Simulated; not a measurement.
# Vibrations at H_i in AlPO4 (P3_121)

Which modes are local to H_i in AlPO4 (P3_121), and how do they shift with mass?

Program: an electronic-structure code. Level of theory: plane-wave PAW DFT, LDA; finite-displacement force constants among the atoms nearest to a defect, the others at rest. Results are calculated unless marked as measured.

## Step 1: The structure

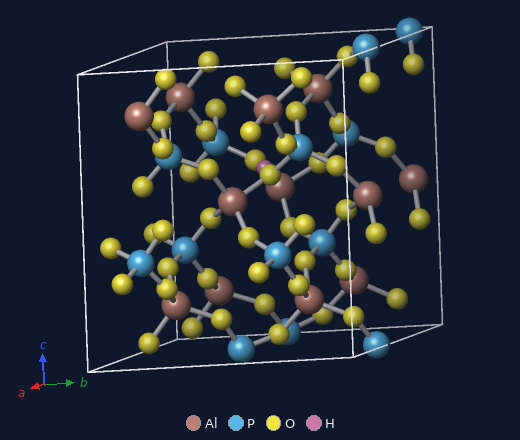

The cell as given, slightly off an axis (aluminium pink, phosphorus blue, oxygen yellow, hydrogen pink). Some periodic images of atoms are drawn too.

The cell holds 73 atoms: 12 Al, 12 P, 48 O and 1 H. Cell: a = 9.771 Å, b = 9.771 Å, c = 10.848 Å, α = 90.0°, β = 90.0°, γ = 120.0°. It derives from AlPO4 (space group P3_121). Nearest the centre at fractional (0.669, 0.568, 0.330): O67 at 0.97 Å, Al55 at 1.18 Å, H73 at 1.64 Å, O52 at 2.05 Å, O65 at 2.14 Å, P60 at 2.45 Å, O44 at 2.65 Å, O61 at 2.90 Å. The cell carries charge +1.

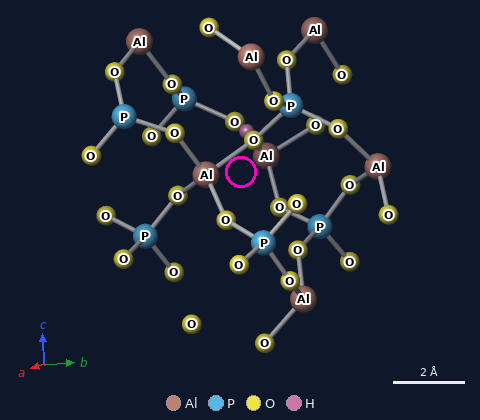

The atoms within 5 Å of the centre. A ring marks the centre wherever it is empty. Bonds to atoms that aren't drawn are left out.

The cell's shortest repeat is 9.8 Å.

## Step 2: Vibrational modes, charge +1

Displacing only the atoms next to the defect is far cheaper than the whole cell and serves for modes that stay there; each atom costs up to six self-consistent solves.

The 8 atoms nearest to the defect's light atom are displaced in turn, the others stay at rest.

Contents of phon.qp1/input.yaml:

```yaml
crystal:
  lattice:
    - [9.7710133, 6.0e-08, 0.0]
    - [-4.8855067, 8.46194571, 0.0]
    - [0.0, 0.0, 10.84763661]
  atoms:
    - { symbol: Al, position: [0.23625148108, 0.00124503052, 0.32907480993] }
    - { symbol: Al, position: [0.01360069275, 0.2411704994, 0.66415667302] }
[... 3 atom lines left out ...]
    - { symbol: P, position: [0.29819919684, 0.28278276199, 0.49560899442] }
[... 1 atom line left out ...]
    - { symbol: O, position: [0.35266275182, 0.44815213561, 0.43338881527] }
[... 1 atom line left out ...]
    - { symbol: O, position: [0.4494202777, 0.30040249009, 0.54962209713] }
    - { symbol: O, position: [0.36751830199, 0.06340571639, 0.20635975861] }
[... 1 atom line left out ...]
    - { symbol: O, position: [0.22796877014, 0.15861688915, 0.39516753118] }
[... 1 atom line left out ...]
    - { symbol: O, position: [0.44114314645, 0.28342898146, 0.05357655159] }
[... 3 atom lines left out ...]
    - { symbol: Al, position: [0.24304914885, 0.5004597326, 0.3278960514] }
    - { symbol: Al, position: [-0.00500319837, 0.72184676435, 0.66158386086] }
[... 2 atom lines left out ...]
    - { symbol: P, position: [-0.00269529289, 0.73964904189, 0.17035594588] }
[... 1 atom line left out ...]
    - { symbol: O, position: [0.12980408344, 0.71079486796, 0.12843157882] }
[... 2 atom lines left out ...]
    - { symbol: O, position: [0.43008296456, 0.79705533876, 0.54813657605] }
    - { symbol: O, position: [0.36549943552, 0.57647207245, 0.20174780895] }
[... 4 atom lines left out ...]
    - { symbol: O, position: [0.05332435178, 0.86294546591, 0.27295154012] }
[... 2 atom lines left out ...]
    - { symbol: Al, position: [0.727964385, -0.00589520113, 0.32849613938] }
[... 3 atom lines left out ...]
    - { symbol: P, position: [0.49895137086, 0.2217843884, 0.15848672552] }
    - { symbol: P, position: [0.7740382925, 0.26507867876, 0.50237267387] }
    - { symbol: O, position: [0.63550857894, 0.20118224927, 0.11433502642] }
    - { symbol: O, position: [0.79036286767, 0.41907554536, 0.45268925796] }
[... 2 atom lines left out ...]
    - { symbol: O, position: [0.8688187578, 0.06824276389, 0.2131918471] }
[... 1 atom line left out ...]
    - { symbol: O, position: [0.71165158417, 0.1429102331, 0.39893908354] }
[... 2 atom lines left out ...]
    - { symbol: O, position: [0.55252235321, 0.34020624815, 0.26599333055] }
    - { symbol: O, position: [0.79955998337, 0.45163931985, 0.94778080702] }
[... 1 atom line left out ...]
    - { symbol: Al, position: [0.72342381835, 0.48350975539, 0.33243247906] }
[... 1 atom line left out ...]
    - { symbol: Al, position: [0.77177767971, 0.77509614239, -0.00523865642] }
[... 1 atom line left out ...]
    - { symbol: P, position: [0.497090844, 0.7375528161, 0.15767461115] }
    - { symbol: P, position: [0.75029075786, 0.7506799056, 0.504415536] }
    - { symbol: O, position: [0.63262681878, 0.71682422503, 0.11147369818] }
    - { symbol: O, position: [0.78182119821, 0.89913562644, 0.43926894567] }
[... 1 atom line left out ...]
    - { symbol: O, position: [0.90233078213, 0.75303181222, 0.53289230824] }
    - { symbol: O, position: [0.86210083259, 0.58596146955, 0.22254083018] }
[... 1 atom line left out ...]
    - { symbol: O, position: [0.65169364969, 0.60364519717, 0.40913769914] }
[... 1 atom line left out ...]
    - { symbol: O, position: [0.94174499305, 0.79561672561, 0.06048806497] }
    - { symbol: O, position: [0.55069906099, 0.85031177574, 0.26805460834] }
[... 1 atom line left out ...]
    - { symbol: O, position: [0.6432517995, 0.70688685742, 0.6147631841] }
    - { symbol: H, position: [0.52438873407, 0.54074688524, 0.42145756571] }
  host:
    repeats: [2, 2, 1]
    atoms:
      - { symbol: Al, position: [0.46145726, 0.0, 0.33333333] }
      - { symbol: Al, position: [0.0, 0.46145726, 0.66666667] }
      # ... 16 more atoms of the perfect host
total_charge: 1
basis:
  ecutwfc: 420
  xc_grid: 2
hamiltonian:
  xc: lda
kpoints:
  mp_grid: { grid: [1, 1, 1] }
scf:
  occupations: { method: fermi_dirac, width: 0.01 }
  max_iter: 60
output: {}
checkpoint:
  read: "../qp1.relax_smeared.run"
  write: "../phon.qp1.run"
  compress: false
  write_wavefunctions: false
  write_every: 100000
phonons:
  supercell: [1, 1, 1]
  displaced_sites: [5, 7, 9, 54, 59, 66, 71, 72]
```

On the command line:

```bash
dft run input.yaml --threads 4 --pin off --max-ram 7536MiB --backend cpu --events-out ev --progress --plain --runs-dir out
```

Numbers of over 12 decimals in the logs are rounded to 6 here.

Output:

```text
[... repeated set-up lines and file paths are left out, and long positions are rounded to six places ...]
Engine: dft, x86_64-unknown-linux-gnu
Pseudopotentials: kind: paw
Pseudopotential: Al, paw, valence charge 3, recommended cutoff 420 eV (normal), Al.paw
Pseudopotential: P, paw, valence charge 5, recommended cutoff 420 eV (normal), P.paw
Pseudopotential: O, paw, valence charge 6, recommended cutoff 420 eV (normal), O.paw
Pseudopotential: H, paw, valence charge 1, recommended cutoff 420 eV (normal), H.paw
Functional definition: SPW92
  exchange = slater_x
  correlation = pw_c
Crystal: 73 atoms, lattice volume = 896.902 Å³
Basis set: ecut = 420 eV, 17605 PW (Γ), exchange–correlation on 144×144×150 points (8 copies of the dense FFT grid, shifted against one another)
Bands: 265, of which v1, the nominal top of the filled ones, is band 192 counted from 1 (191 counted from 0)
Symmetry: 1 space group operations
k-points: 1
Non-local potential: Al, projectors of the file, l = 0: 2, l = 1: 2, l = 2: 1
Non-local potential: P, projectors of the file, l = 0: 2, l = 1: 2, l = 2: 2
Non-local potential: O, projectors of the file, l = 0: 2, l = 1: 2, l = 2: 1
Non-local potential: H, projectors of the file, l = 0: 2, l = 1: 1
PAW form: soft (Blöchl's): semilocal exchange-correlation on the pseudo side does not see the compensation charge
PAW frozen core: Al, regenerated for the run's functional, and the local potential with it (the file was generated under x = pbe(κ = 0.804, μ = 0.219515), c = pbe(β = 0.066725))
PAW frozen core: P, regenerated for the run's functional, and the local potential with it (the file was generated under x = pbe(κ = 0.804, μ = 0.219515), c = pbe(β = 0.066725))
PAW frozen core: O, regenerated for the run's functional, and the local potential with it (the file was generated under x = pbe(κ = 0.804, μ = 0.219515), c = pbe(β = 0.066725))
PAW one-centre angular grid: Al, 110 points (default); XC on 64 Gauss nodes
PAW one-centre angular grid: P, 110 points (default); XC on 64 Gauss nodes
PAW one-centre angular grid: O, 110 points (default); XC on 64 Gauss nodes
PAW one-centre angular grid: H, 110 points (default); XC on 64 Gauss nodes
Initial density: read from a saved state, or passed on in memory by an earlier SCF of this step, an earlier step, the calling program or the single point that the run made first
Initial wavefunctions: those read from a saved state, or passed on in memory by an earlier step or the calling program
Functional: x = slater, c = lda
iter 1 solved again at ethr=1.52e-11 eV; its pass at ethr=3.10e-3 eV (dr2=5.82e-8 eV) is discarded
SCF iter   1: F=—  HF=-41611.785556 eV  |F-HF|=—  |Δ(HF+E_count)|=         —  Δρ=1.92e-6  dr2=5.82e-8  ethr=1.52e-11  ⟨swp⟩=2.0  Hψ=737  notcnv=0
preconditioner: auto → Resta (q_TF=auto, 2.369 Å⁻¹)  ε∞=3.1  [insulator: Δε(μ)=5.609 eV  Ē_g=16.766 eV  σ=0.010 eV  W_gap=1.00  n_scr=212 (ndim 8)  ℏωp=24.3 eV  f_vac=0.094  D(μ)=0.00/eV (n_scr^D=0)  ε∞_Penn≈3.1]
SCF iter   2: F=—  HF=-41611.785556 eV  |F-HF|=—  |Δ(HF+E_count)|=   3.57e-9  Δρ=1.20e-6  dr2=2.68e-8  ethr=1.51e-11  ⟨swp⟩=1.0  Hψ=265  notcnv=0
SCF iter   3: F=—  HF=-41611.785556 eV  |F-HF|=—  |Δ(HF+E_count)|=   1.83e-9  Δρ=7.56e-7  dr2=3.85e-9  ethr=6.97e-12  ⟨swp⟩=2.0  Hψ=407  notcnv=0
SCF iter   4: F=—  HF=-41611.785556 eV  |F-HF|=—  |Δ(HF+E_count)|=  9.97e-10  Δρ=1.31e-7  dr2=8.90e-11  ethr=1.00e-12  ⟨swp⟩=2.0  Hψ=457  notcnv=0
SCF iter   5: F=-41611.785556 eV  HF=-41611.785556 eV  |F-HF|=2.18e-11  |Δ(HF+E_count)|=  3.64e-11  Δρ=5.98e-8  dr2=2.28e-11  ethr=1.00e-12  ⟨swp⟩=6.0  Hψ=1029  notcnv=0
SCF 1 converged in 5 iterations: F = -41611.785556 eV  dr2 = 2.28e-11
[...]
SCF 2 converged in 9 iterations: F = -41611.785331 eV  dr2 = 5.55e-12
[...]
SCF 3 converged in 4 iterations: F = -41611.785341 eV  dr2 = 3.47e-12
[...]
SCF 14 converged in 9 iterations: F = -41611.785411 eV  dr2 = 3.35e-12
[...]
eigensolver tolerance schedule calibrated: the retry pair's looser diagonalisation under-reported the residual by θ = 0.62 (0.11/decade); [...]
[...]
eigensolver tolerance schedule calibrated: the retry pair's looser diagonalisation under-reported the residual by θ = 0.62 (0.11/decade); [...]
[...]
eigensolver tolerance schedule calibrated: the retry pair's looser diagonalisation under-reported the residual by θ = 0.62 (0.10/decade); [...]
[...]
SCF 45 converged in 4 iterations: F = -41611.785312 eV  dr2 = 3.87e-12
[...]
SCF 46 converged in 9 iterations: F = -41611.785383 eV  dr2 = 4.48e-12
[...]
SCF 47 converged in 4 iterations: F = -41611.785358 eV  dr2 = 4.60e-12
[...]
SCF 48 converged in 9 iterations: F = -41611.785362 eV  dr2 = 4.23e-12
[...]
SCF 49 converged in 4 iterations: F = -41611.785353 eV  dr2 = 3.36e-12
SCF converged after 5 iterations
Free energy (F): -41611.785556 eV
Harris-Foulkes:  -41611.785556 eV  (|F-HF|=2.18e-11)
Internal energy: -41611.785556 eV  (E = F + TS)
E sigma→0 (E₀):  -41611.785556 eV
Fermi energy:    5.152873 eV
--- Per-component energies (eV) ---
  E_band       = -1797.672197
  E_kinetic    = 9776.845116
  E_local      = -24251.560959  (includes V_loc(G=0)·N_el)
  E_nonlocal   = 2918.866624
  E_hartree    = 8666.081591
  E_xc         = -4718.382799
  E_vxc        = -5599.631486  (∫ρ·V_xc dr)
  E_paw        = -18915.329155  (= ΣΔE_a)
  E_vpaw       = -1974.478107  (= ΣTr[D̂ρ^β])
  E_aug_tail   = 0.123179  (compensation charges beyond the density's cutoff)
  E_ewald      = -15095.158201
  E_core_change = 6.729048  (= ΣΔE_core)
  E_smearing   = -0.000000  (= −TS)
  E_closure    = 0.000000  (closes the sum)
  E_deformation_potential = 11.928513  (in the stress; not in F)
  Σ components = -41611.785556   (vs F -41611.785556, Δ=0.00e0)
--- Forces (eV/Å), atoms counted from 1 ---
  atom   1  Al    -0.00053027     0.00053518     0.00103777
  atom   2  Al     0.00504425    -0.00088885    -0.00054407
  [... 5 atoms left out ...]
  atom   8  O      0.00342161     0.00113583     0.00148086
  [... 35 atoms left out ...]
  atom  44  O     -0.00232774     0.00301785    -0.00220361
  [... 7 atoms left out ...]
  atom  52  O     -0.00094144    -0.00026350     0.00073924
  [... 2 atoms left out ...]
  atom  55  Al     0.00790016    -0.00426055    -0.00350256
  [... 4 atoms left out ...]
  atom  60  P      0.00154423     0.00495058     0.00191969
  atom  61  O     -0.00095404    -0.00166725     0.00209432
  [... 2 atoms left out ...]
  atom  64  O     -0.00251341     0.00057663    -0.00221349
  atom  65  O     -0.00069526    -0.00098880     0.00118050
  [... 1 atom left out ...]
  atom  67  O     -0.00487634    -0.00383547     0.00580839
  [... 5 atoms left out ...]
  atom  73  H     -0.00253914    -0.00118915    -0.00277478
  max |Σ_I F_I| component: 4.69e-7 eV/Å
--- Band table (eV) ---
  k-point 0: bands = ["-18.6723", "-18.0427", "-17.7588", "-17.6486", [... 257 left out ...] "13.7564", "13.7872", "13.8256", "13.8400"]
--- Phonons: 48 displaced members + reference (amplitude 0.0025 Å, Σ member SCF iterations 315) ---
  symmetry images taken by strict's conditions (phonons.symmetry_images: auto; settled by no image being taken that strict refuses)
  force constants formed among 8 of 73 sites (P 5, O 7, O 9, Al 54, P 59, O 66, O 71, H 72); the other 65 at rest. The modes move the named sites alone.
  the frequencies, the zero-point energy and the sums are of the block with the acoustic sum rule laid on its rows. Row sums over every site: 2.1e-4 eV/Å² at the most
  transpose residual: 4.7e-4 eV/Å²
  largest component of a force at the reference: 7.9e-3 eV/Å on a named site, 5.4e-3 eV/Å on a site at rest
  frequencies among the named sites at Γ of the cell (cm⁻¹): 201.14 279.15 307.29 320.17 336.46 366.22 392.32 419.18 434.33 469.05 564.80 571.81 584.75 678.64 698.28 797.07 833.84 841.24 925.43 1085.79 1143.79 1185.86 1347.31 1976.87
  unstable modes among the named sites: 0
  frequencies as built, with no sum rule (cm⁻¹): 201.14 279.15 307.28 320.17 336.46 366.22 392.32 419.18 434.33 469.05 564.80 571.81 584.75 678.64 698.28 797.07 833.84 841.24 925.42 1085.78 1143.79 1185.86 1347.30 1976.87
  zero-point energy: 1.039037 eV/cell   skipped modes (ω ≤ 0): 0
  not written: the harmonic force-constant file, the file of eigenvectors (these modes' are written with the force constants), the density of states and the dispersion, which are of every site
```

The job ended after 2.3 min (4 threads of Intel Xeon Platinum 8488C (Sapphire Rapids), shared host; peak memory 1.2 GiB).

Frequencies (cm⁻¹): 201, 279, 307, 320, 336, 366, 392, 419, 434, 469, 565, 572, 585, 679, 698, 797, 834, 841, 925, 1086, 1144, 1186, 1347, 1977.

The highest modes, neighbours within 0.3 cm⁻¹ together, with the atoms that hold the largest share of the mass-weighted motion:

| mode (cm⁻¹) | modes | mostly on | share |
| --- | --- | --- | --- |
| 1977 | 1 | H73 | 0.90 |
| 1347 | 1 | H73 | 0.92 |
| 1186 | 1 | O72 | 0.65 |
| 1144 | 1 | O10 | 0.63 |
| 1086 | 1 | H73 | 0.77 |
| 925 | 1 | O8 | 0.52 |
| 841 | 1 | P60 | 0.66 |
| 834 | 1 | P60 | 0.64 |
| 797 | 1 | P6 | 0.96 |
| 698 | 1 | 4 O atoms | 0.51 |
| 679 | 1 | 2 P atoms | 0.47 |
| 585 | 1 | Al55 | 0.85 |

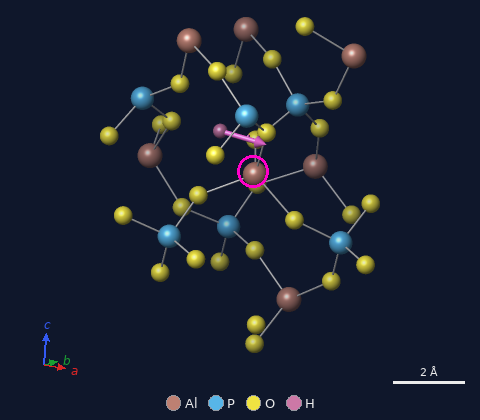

Displacements in the mode at 1977 cm⁻¹; arrows are exaggerated. A ring marks the centre wherever it is empty. Bonds to atoms that aren't drawn are left out.

The same force constants with one atom's mass changed (harmonic; one of equivalent atoms and modes; a selection: the three modes with most weight on each atom were tried, and rows pass where the shift fits the atom's share). 0.113 u is the muon, whose zero-point motion makes the harmonic value poor.

```csv
atom,mass (u),new mass (u),mode (cm⁻¹),with the new mass (cm⁻¹),old over new
H73,1.008,0.113,1977,5638,0.351
H73,1.008,2.014,1977,1474,1.341
H73,1.008,2.014,1347,1003,1.343
H73,1.008,3.016,1977,1277,1.549
O8,15.999,17.999,925,898,1.031
O67,15.999,17.999,336,328,1.026
O8,15.999,17.999,320,303,1.057
O67,15.999,17.999,307,297,1.035
```

## Step 3: What came out

```yaml
atoms_displaced: 8
highest_modes: 1977, 1347, 1186, 1144 cm⁻¹
highest_mode_lies_on: H73, share 0.90
```

**Reading.** The highest mode among the displaced atoms lies at 1977 cm⁻¹, with a share of 0.90 on H73. More than 3 % above the host's highest zone-centre mode (1238 cm⁻¹, from a linear-response run of the host's unit cell, which may be at another functional or a lower cutoff, so it is good to some per cent) lie 1977 cm⁻¹ (H73), 1347 cm⁻¹ (H73). A mode above the host's spectrum can't spread into the crystal, and holding atoms can only lower the highest mode, so that one is local unless the host has higher modes off the zone centre. In the relaxed cell the nearest neighbours of H73 are O67 at 1.09 Å, O8 at 1.46 Å and P60 at 2.32 Å. Deuterium moves the 1977 cm⁻¹ mode to 1474 cm⁻¹, a ratio of 1.341 against √2 = 1.414 for a hydrogen on a fixed wall. These values are harmonic: anharmonicity lowers a free stretch of hydrogen by some per cent, and for hydrogen in a short hydrogen bond or a bridge it is much larger. Limits: harmonic modes at zero temperature, the far atoms held, one cell of 73 atoms sampled at the zone centre, and LDA's own bond lengths, which move frequencies by a few per cent.

[Logs are printed without paths, hosts, clocks, repeated set-up lines and the standing remarks that a program may print on its own settings, such as how far it seeks lower states.]

[Hosts, paths, dates, database ids (printed as entryN), source tags and the programs' standing remarks are cut or masked in the printed files.]

[For some hosts the program warned that the k-mesh of the response run may be too coarse for force constants and the static dielectric constant; such warnings are not shown here.]
